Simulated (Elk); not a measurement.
# Bands of CrTe4Au in the lowest magnetic state tried

Wanted: the exchange-split electronic structure of CrTe4Au.

Main program and level: Elk 11.2.3 (patched build); PBE with U = 3.50 eV on Cr d; all-electron APW+lo, Dirac cores, scalar-relativistic bands.

**1. The starting structure**

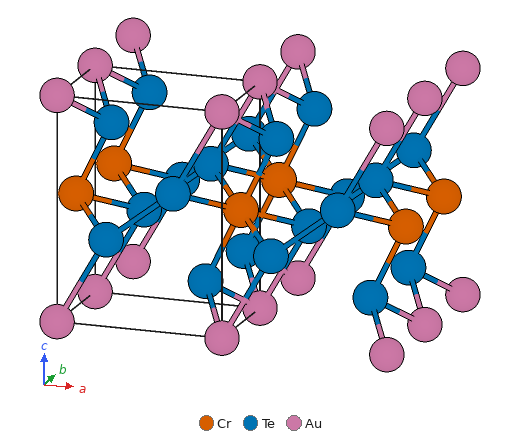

Start, viewed slightly off an axis; chromium orange, tellurium blue, gold pink. 2×2×1 cells are drawn. Some periodic images of atoms are drawn too.

As a file:

```cif
data_structure
_symmetry_space_group_name_H-M 'P 1'
_symmetry_Int_Tables_number 1
_cell_length_a 5.6079
_cell_length_b 4.0416
_cell_length_c 7.5731
_cell_angle_alpha 90.000
_cell_angle_beta 91.096
_cell_angle_gamma 90.000
_cell_volume 171.61
loop_
_atom_site_label
_atom_site_type_symbol
_atom_site_fract_x
_atom_site_fract_y
_atom_site_fract_z
_atom_site_occupancy
Cr1 Cr 0.00000 0.50000 0.50000 1
Te2 Te 0.78514 0.50000 0.17000 1
Te3 Te 0.70269 0.00000 0.61606 1
Te4 Te 0.21486 0.50000 0.83000 1
Te5 Te 0.29731 0.00000 0.38394 1
Au6 Au 0.00000 0.00000 0.00000 1
```

The cell comes from a database of computed structures and need not be the stable phase.

**2. Ground-state run**

Bands and densities of states are read from a converged potential, so the magnetic state comes first.

This is the lowest of the starts that converged (ferro +).

Moments are seeded by fields in the spheres (the last three columns under atoms), set against the wanted direction and reduced each loop.

Contents of elk.in:

```
tasks
  0

xctype
  20

rgkmax
  7.0

nempty
  8

swidth
  0.001837

reducebf
  0.6

epsengy
  1e-05

maxscl
  100

lmaxi
  3

spinpol
  .true.

sppath
  './'

avec
  10.59739357224 0.00000000000 0.00000000000
  0.00000000000 7.63759800446 0.00000000000
  -0.27377946615 0.00000000000 14.30840784579

atoms
  3
  'Cr.in'
  1
  0.0000000000 0.5000000000 0.5000000000   0.000000 0.000000 -0.300000
  'Te.in'
  4
  0.7851446900 0.5000000000 0.1699953700   0.000000 0.000000 0.000000
  0.7026852700 0.0000000000 0.6160597400   0.000000 0.000000 0.000000
  0.2148553100 0.5000000000 0.8300046300   0.000000 0.000000 0.000000
  0.2973147300 0.0000000000 0.3839402600   0.000000 0.000000 0.000000
  'Au.in'
  1
  0.0000000000 0.0000000000 0.0000000000   0.000000 0.000000 0.000000

ngridk
  6 8 4

dft+u
  1 1
  1 2 0.128623 0.000000
```

On the command line:

```bash
$ OMP_NUM_THREADS=4 elk
```

Numbers of over 12 decimals in the logs are rounded to 6 here.

Log:

```text
Warning(init1): few empty states an atom for a second variation :    8.000000000
 they are its basis, with spin, DFT+U, afieldc (12 by default), in Hartree-Fock and RDMFT; 30 and more for pressures
Warning(gndstate): core states of species 2 leak from the muffin-tin :   0.1052297547E-02
Warning(gndstate): core states of species 3 leak from the muffin-tin :   0.2685884518E-03
Warning(gndstate): forces or DFT+U at lmaxo under 8 : 6
  [figures from our tests cut]: type lmaxo 8 and lmaxapw 10

--- INFO.OUT ---
┌─────────────────────────┐
│ Elk code version 11.2.3 │
└─────────────────────────┘

All units are atomic (Hartree, Bohr, etc.)

┌─────────────────────────────────────────────────┐
│ Ground-state run starting from atomic densities │
└─────────────────────────────────────────────────┘

Lattice vectors :
   10.59739357       0.000000000       0.000000000
   0.000000000       7.637598004       0.000000000
 -0.2737794661       0.000000000       14.30840785

Species : 1 (Cr)
 parameters loaded from : Cr.in
 name : chromium
 nuclear charge    :   -24.00000000
 electronic charge :    24.00000000
 atomic mass :    94783.09202
 muffin-tin radius :    2.400000000
 number of radial points in muffin-tin :    993
 inner part over the whole radius :   0.9857795597E-02
 number on inner part of muffin-tin    :    699
 approximate nuclear radius :   0.6987106690E-04
 number of mesh points to nuclear radius :    328
 atomic positions (lattice), magnetic fields (Cartesian) :
  1 :   0.00000000  0.00000000  0.00000000    0.00000000  0.00000000 -0.30000000

Species : 2 (Te)
 parameters loaded from : Te.in
 name : tellurium
 nuclear charge    :   -52.00000000
 electronic charge :    52.00000000
 atomic mass :    232600.5708
 muffin-tin radius :    2.426190076
 number of radial points in muffin-tin :   1193
 inner part over the whole radius :   0.9922791185E-02
 number on inner part of muffin-tin    :    849
 approximate nuclear radius :   0.8944870508E-04
 number of mesh points to nuclear radius :    432
 atomic positions (lattice), magnetic fields (Cartesian) :
  1 :  -0.21485531  0.00000000 -0.33000463    0.00000000  0.00000000  0.00000000
  2 :  -0.29731473  0.50000000  0.11605974    0.00000000  0.00000000  0.00000000
  3 :   0.21485531  0.00000000  0.33000463    0.00000000  0.00000000  0.00000000
  4 :   0.29731473  0.50000000 -0.11605974    0.00000000  0.00000000  0.00000000

Species : 3 (Au)
 parameters loaded from : Au.in
 name : gold
 nuclear charge    :   -79.00000000
 electronic charge :    79.00000000
 atomic mass :    359048.0562
 muffin-tin radius :    2.612820082
 number of radial points in muffin-tin :   1393
 inner part over the whole radius :   0.9890888780E-02
 number on inner part of muffin-tin    :    998
 approximate nuclear radius :   0.1033733540E-03
 number of mesh points to nuclear radius :    526
 atomic positions (lattice), magnetic fields (Cartesian) :
  1 :   0.00000000  0.50000000  0.50000000    0.00000000  0.00000000  0.00000000

Total number of atoms per unit cell :    6
Total muffin-tin volume :    371.9116229
 ratio of muffin-tin to unit cell volume :   0.3211386523

Spin treatment :
 spin-polarised
 global magnetic field (Cartesian) :    0.000000000       0.000000000       0.000000000
 collinear magnetisation in z-direction

Number of Bravais lattice symmetries :    4
Number of crystal symmetries         :    4
Crystal has inversion symmetry
Real symmetric eigensolver will be used

k-point grid :      6     8     4
k-point offset :    0.000000000       0.000000000       0.000000000
k-point set is reduced with full crystal symmetry group
Total number of k-points :       70

Muffin-tin radius times maximum |G+k| :    7.000000000
 using average radius
Maximum |G+k| for APW functions       :    2.853729954
Maximum (1/2)|G+k|²                   :    4.071887325
Maximum |G| for potential and density :    12.00000000
Constant for pseudocharge density :    8
 order of it for each species :   15  15  15
 order of it for pair densities of each species (exact exchange by exxq0 0: 15) :    9   9  11
Radial integration step length :    1

G-vector grid sizes :     42    30    56
Number of G-vectors :    33801

Maximum angular momentum used for
 APW functions            :    8
 outer part of muffin-tin :    6
 inner part of muffin-tin :    3

Number of empty states         :     48
Total number of valence states :    206
Total number of core states    :    202

Third-order local-orbitals added for an l without core states : T
Total number of local-orbitals :    121

Exchange-correlation functional :     20     0     0
 Perdew-Burke-Ernzerhof, Phys. Rev. Lett. 77, 3865 (1996)
 gradient requirement :    1
 generalised gradient approximation (GGA)

DFT+U calculation
 fully localised limit (FLL)
 see Phys. Rev. B 52, R5467 (1995)
 species : 1 (Cr), l = 2, U =   0.12862300, J =   0.00000000

Smearing type :    3
 Fermi-Dirac
Smearing width :   0.1837000000E-02
Effective electronic temperature (K) :    580.0787206

Mixing type :    3
 Broyden mixing, J. Phys. A: Math. Gen. 17, L317 (1984)

Kohn-Sham potential initialised from atomic data

┌──────────────────────────────┐
│ Self-consistent loop started │
└──────────────────────────────┘

┌─────────────────┐
│ Loop number : 1 │
└─────────────────┘

Energies :
 Fermi                       :     0.126115
 sum of occupied eigenvalues :     -28877.358294158
 electron kinetic            :      51687.264545090
 core electron kinetic       :      50048.565748525
 Coulomb                     :     -97857.077486927
 Coulomb potential           :     -79114.457962395
 nuclear-nuclear             :     -3959.4154704879
 electron-nuclear            :     -108752.33551971
 Hartree                     :      14854.673503274
 Madelung                    :     -58299.848505730
 xc potential                :     -1450.0840707813
 xc effective B-field        :    -0.79712402592122E-01
 external B-field            :      0.000000
 exchange                    :     -1100.5155857196
 correlation                 :     -17.190557364945
 DFT+U                       :     0.83945179500607E-01
 electron entropic           :    -0.15679677604503E-02
 total energy                :     -47287.436707710
 (external B-field energy excluded from total)

Density of states at Fermi energy :    145.2263669
 (states/Hartree/unit cell)

Estimated indirect band gap :   0.1397582367E-03
 from k-point 59 to k-point 37
Estimated direct band gap   :   0.5956861199E-03
 at k-point 37

Charges :
 core                        :    202.0000000
 valence                     :    109.0000000
 interstitial                :    14.04525744
 muffin-tins (core leakage)
  species : 1 (Cr)
   atom 1                    :    21.44259248     ( -0.2234881045E-06)
  species : 2 (Te)
   atom 1                    :    49.53299646     (  0.1071223136E-02)
   atom 2                    :    49.53306888     (  0.1071534165E-02)
   atom 3                    :    49.53299646     (  0.1071223136E-02)
   atom 4                    :    49.53306888     (  0.1071534165E-02)
  species : 3 (Au)
   atom 1                    :    77.38001940     (  0.2954578785E-03)
 total in muffin-tins        :    296.9547426
 total calculated charge     :    310.9954893
 total charge                :    311.0000000
 error                       :   0.4510697868E-02

Moments :
 interstitial                :   0.2717418794
 muffin-tins
  species : 1 (Cr)
   atom 1                    :    1.913102264
  species : 2 (Te)
   atom 1                    :  -0.1137814154E-01
   atom 2                    :  -0.2777803893E-01
   atom 3                    :  -0.1137814154E-01
   atom 4                    :  -0.2777803893E-01
  species : 3 (Au)
   atom 1                    :   0.2216885506E-01
 total in muffin-tins        :    1.856958758
 total moment                :    2.128700638

[... earlier loops left out ...]

┌──────────────────┐
│ Loop number : 31 │
└──────────────────┘

Energies :
 Fermi                       :     0.215928
 sum of occupied eigenvalues :     -28852.903354456
 electron kinetic            :      51702.491688799
 core electron kinetic       :      50047.020045303
 Coulomb                     :     -97869.922105554
 Coulomb potential           :     -79093.755022751
 nuclear-nuclear             :     -3959.4154704879
 electron-nuclear            :     -108799.00438707
 Hartree                     :      14888.497752003
 Madelung                    :     -58323.044594179
 xc potential                :     -1461.4157833886
 xc effective B-field        :    -0.224237
 external B-field            :      0.000000
 exchange                    :     -1101.9050822991
 correlation                 :     -17.188151350200
 DFT+U                       :     0.185172
 electron entropic           :    -0.30635800543603E-03
 total energy                :     -47286.338784712
 (external B-field energy excluded from total)

Density of states at Fermi energy :    27.55265656
 (states/Hartree/unit cell)

Estimated indirect band gap :   0.7547090800E-03
 from k-point 17 to k-point 23
Estimated direct band gap   :   0.2000209622E-02
 at k-point 24

Charges :
 core                        :    202.0000000
 valence                     :    109.0000000
 interstitial                :    12.97349476
 muffin-tins (core leakage)
  species : 1 (Cr)
   atom 1                    :    22.56580721     ( -0.2234889678E-06)
  species : 2 (Te)
   atom 1                    :    49.40946379     (  0.1051775533E-02)
   atom 2                    :    49.40955833     (  0.1052297547E-02)
   atom 3                    :    49.40946379     (  0.1051775533E-02)
   atom 4                    :    49.40955833     (  0.1052297547E-02)
  species : 3 (Au)
   atom 1                    :    77.82265379     (  0.2685884518E-03)
 total in muffin-tins        :    298.0265052
 total calculated charge     :    310.9956462
 total charge                :    311.0000000
 error                       :   0.4353824009E-02

Moments :
 interstitial                :   0.6563713313E-01
 muffin-tins
  species : 1 (Cr)
   atom 1                    :    3.362895885
  species : 2 (Te)
   atom 1                    :  -0.6395013862E-01
   atom 2                    :  -0.1313558668
   atom 3                    :  -0.6395013862E-01
   atom 4                    :  -0.1313558668
  species : 3 (Au)
   atom 1                    :   0.4391172892E-02
 total in muffin-tins        :    2.976675047
 total moment                :    3.042312181

┌──────────────────────────────┐
│ Self-consistent loop stopped │
└──────────────────────────────┘

Warning : core states of species 2 leak from the muffin-tin :   0.1052297547E-02

Warning : core states of species 3 leak from the muffin-tin :   0.2685884518E-03

Warning : forces or DFT+U at lmaxo under 8 : 6

Wrote STATE.OUT
```

The job ended after 31 min (4 threads of Arm Neoverse V1, shared host; peak memory 0.86 GiB; 2 h of CPU time).

Spin moment in the muffin-tin sphere by atom:

```
atom  spin moment in the muffin-tin sphere (μB)
 Cr1                                       3.36
 Te2                                      -0.06
 Te3                                      -0.13
 Te4                                      -0.06
 Te5                                      -0.13
 Au6                                       0.00
```

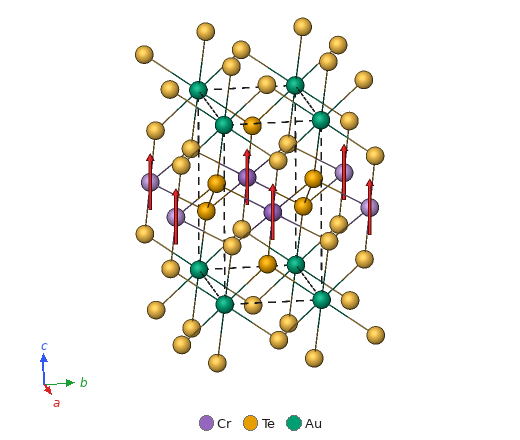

Spin moment in the muffin-tin sphere as arrows, the longest 3.36 μB. Up and down stand for the sign. Arrows give size and sign along the axis of quantisation, drawn up and down the page. Some periodic images of atoms are drawn too.

This step gave:

```yaml
density_of_states_at_the_fermi_level: 1.013 states/eV/cell
moment_between_the_spheres: 0.06564 μB
magnetization: 3.042 μB
final_state: ferromagnetic
```

**3. Bands and density of states**

The potential is kept. Point names follow a standard table for this cell's lattice and can differ from other conventions. The density of states is interpolated from the levels on the mesh (so its value at the Fermi level can differ from the smeared one of the ground-state run), and the bands are solved anew along a path of special points.

Changes to elk.in since step 2:

```diff
@@ -1,3 +1,7 @@
 tasks
-  0
+  10
+  20
+  15
+  33
+  73
 
@@ -42,3 +46,3 @@
   1
-  0.0000000000 0.5000000000 0.5000000000   0.000000 0.000000 -0.300000
+  0.0000000000 0.5000000000 0.5000000000   0.000000 0.000000 -0.000300
   'Te.in'
@@ -59 +63,22 @@
   1 2 0.128623 0.000000
+
+wplot
+  300 60 1
+  -0.35000 0.25000
+
+plot1d
+  7 84
+  0.00000000 0.00000000 0.00000000
+  0.00000000 0.50000000 0.00000000
+  0.00000000 0.50000000 0.50000000
+  0.00000000 0.00000000 0.50000000
+  0.00000000 0.00000000 0.00000000
+  -0.50000000 0.00000000 0.50000000
+  -0.50000000 0.50000000 0.50000000
+
+plot3d
+  0 0 0
+  1 0 0
+  0 1 0
+  0 0 1
+  29 21 38
```

On the command line:

```bash
$ OMP_NUM_THREADS=4 elk
```

Log:

```text
┌─────────────────────────────────┐
│ Elk code version 11.2.3 started │
└─────────────────────────────────┘

Info(readinput): the functional depends on the density's gradient
 muffin-tin radial points multiplied by    2.00000
 (not where nrmtscf is given)

┌───────────────────┐
│ Current task : 10 │
└───────────────────┘
Info(checkmt): changed muffin-tin radius of species 2 (Te) from   2.6000 to   2.4262
Info(checkmt): changed muffin-tin radius of species 3 (Au) from   2.8000 to   2.6128

Info(findsymcrys): atomic basis shift (lattice) :
   0.000000000      0.5000000000      0.5000000000
See GEOMETRY.OUT for new atomic positions

Info(writedos):
 Total density of states written to TDOS.OUT

 Partial density of states written to PDOS_Sss_Aaaaa.OUT
 for all species and atoms

 Spin-quantisation axis :    0.000000000       0.000000000       1.000000000

 Eigenvalues of a random matrix symmetrised with the site
 symmetries in the Yₗₘ basis written to ELMIREP.OUT for all
 species and atoms. Degenerate eigenvalues correspond to
 irreducible representations of each site symmetry group

 Interstitial density of states written to IDOS.OUT

 Fermi energy is at zero in plots

 DOS units are states/Hartree/unit cell

┌───────────────────┐
│ Current task : 20 │
└───────────────────┘

Info(bandstr):
 Band structure plot written to BAND.OUT

 Fermi energy is at zero in plot

 Vertex location lines written to BANDLINES.OUT

┌───────────────────┐
│ Current task : 15 │
└───────────────────┘

Warning(init1): few empty states an atom for a second variation :    8.000000000
 they are its basis, with spin, DFT+U, afieldc (12 by default), in Hartree-Fock and RDMFT; 30 and more for pressures

Info(writelsj):
 muffin-tin L, S and J expectation values written to LSJ.OUT

┌───────────────────┐
│ Current task : 33 │
└───────────────────┘

Info(rhoplot): 3D density plot written to RHO3D.OUT

┌───────────────────┐
│ Current task : 73 │
└───────────────────┘

Info(vecplot):
 3D magnetisation density written to MAG3D.OUT

┌──────────────────┐
│ Elk code stopped │
└──────────────────┘
```

It took 2.3 min on 4 threads; peak memory 1 GiB; 8.7 min of CPU time.

Electronic bands along the path, in eV, zero at the Fermi level; # counts the bands kept:

```
point  up #18  up #19  up #20  up #21  down #14  down #15  down #16  down #17
    Γ   -0.01    1.15    1.25    1.86     -0.73     -0.08      0.85      1.75
    Z   -0.98    0.34    0.40    0.49     -1.24     -0.94      0.00      0.39
    D   -1.92    0.23    0.27    1.83     -1.96     -1.42      0.37      0.63
    B   -0.87    0.65    1.59    1.63     -1.03     -0.91      1.53      1.57
    Γ   -0.01    1.15    1.25    1.86     -0.73     -0.08      0.85      1.75
    A    0.21    0.50    0.85    1.09     -0.53      0.16      0.72      1.04
    E   -1.08    0.50    0.63    1.12     -1.08     -0.87      0.20      0.45
```

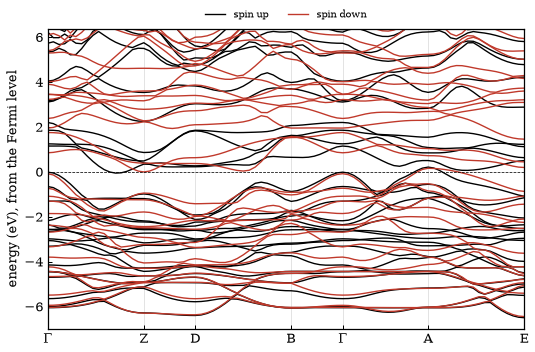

Electronic bands along the path; the two colours are the two spins.

The density of states has structure finer than the step of the table below, so its rows give means over 1 eV, whole bins alone (the curve runs from -9.52 to 6.75 eV). Peaks (eV: height): up -4.7: 4.66, -4.5: 5.64, -2.9: 5.46, -2.6: 5.32; down -6.0: 4.48, -4.7: 4.45, -4.4: 5.07, 3.0: 4.68; Cr1 d up -2.9: 2.87, -2.6: 2.53, 1.3: 0.698; Cr1 d down 3.0: 2.99, 3.3: 2.72, 3.6: 2.66; Te2 p up -6.0: 0.323, -2.3: 0.277, -1.5: 0.329, 1.3: 0.307.

Density of states against energy, zero at the Fermi level; means over each step; 7 of 8 lines; values in states/eV/cell:

```
energy (eV)       up    down  Cr1 d up  Cr1 d down  Te2 p up  Te2 p down  Au6 d up
         -8        0       0         0           0         0           0         0
         -7  0.00217  5.5e-4    4.2e-5           0    2.1e-4      5.6e-5    3.5e-4
         -6     1.88    1.75    0.0226     0.00383     0.135       0.128     0.867
         -5     3.34    3.19    0.0847     0.00731     0.107       0.109      1.80
         -4     3.08    2.57     0.402      0.0181    0.0814      0.0740      1.06
         -3     4.48    2.27      2.05      0.0438     0.162       0.164     0.287
         -2     3.04    2.75     0.824       0.117     0.238       0.284     0.162
         -1     1.90    2.22     0.226       0.145     0.195       0.235    0.0918
          0    0.944   0.642     0.204      0.0394    0.0822      0.0773    0.0583
          1     2.27    1.58     0.538       0.124     0.202       0.152     0.131
          2     1.07   0.908     0.142       0.309    0.0719      0.0332    0.0414
          3    0.819    3.26    0.0285        1.94    0.0586      0.0522    0.0203
          4     1.24    2.24    0.0217       0.974    0.0360      0.0679    0.0154
          5     1.46    1.47    0.0253       0.178    0.0304      0.0280    0.0211
          6     2.21    2.24    0.0327       0.175    0.0382      0.0401    0.0287
```

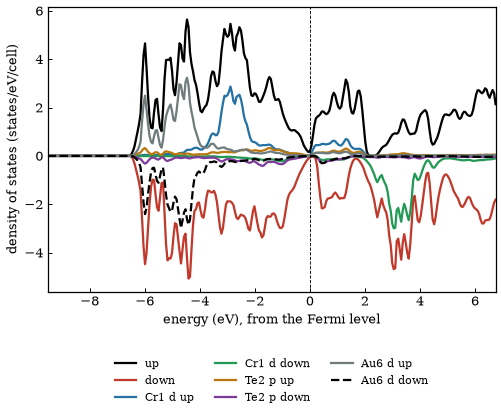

Density of states against energy. Down spins are drawn negative.

**4. Outcome**

```
state          : ferromagnetic
largest moment : 3.36 μB
```

**Reading.** Right at the Fermi level (the table gives means over its steps) the density of states is 0.18 states/eV a cell for spin up and 0.066 for spin down. Within the window shown, the centres of the Cr1 d states of the two spins lie 4.8 eV apart, a rough measure of the splitting of the spins, to which the U adds. The state is the lowest of the starts that converged; no opposed start was among them. These are Kohn–Sham levels without spin–orbit coupling. With a GGA and lmaxo under 10 this build's totals carry angular errors that reach some ten meV an atom in oxides, so smaller differences are in doubt.

[Logs and program files are shortened in this print: banners, set-up blocks, solver, clock and traceback lines can be left out without a mark of their own.]

[Logs are printed without paths, hosts, clocks, repeated set-up lines and the standing remarks that a program may print on its own settings, such as how far it seeks lower states.]

[Hosts, paths, dates, database ids (printed as entryN), source tags and the programs' standing remarks are cut or masked in the printed files.]

[Where a cell is said to come from a database of computed structures, the database is the Materials Project.]
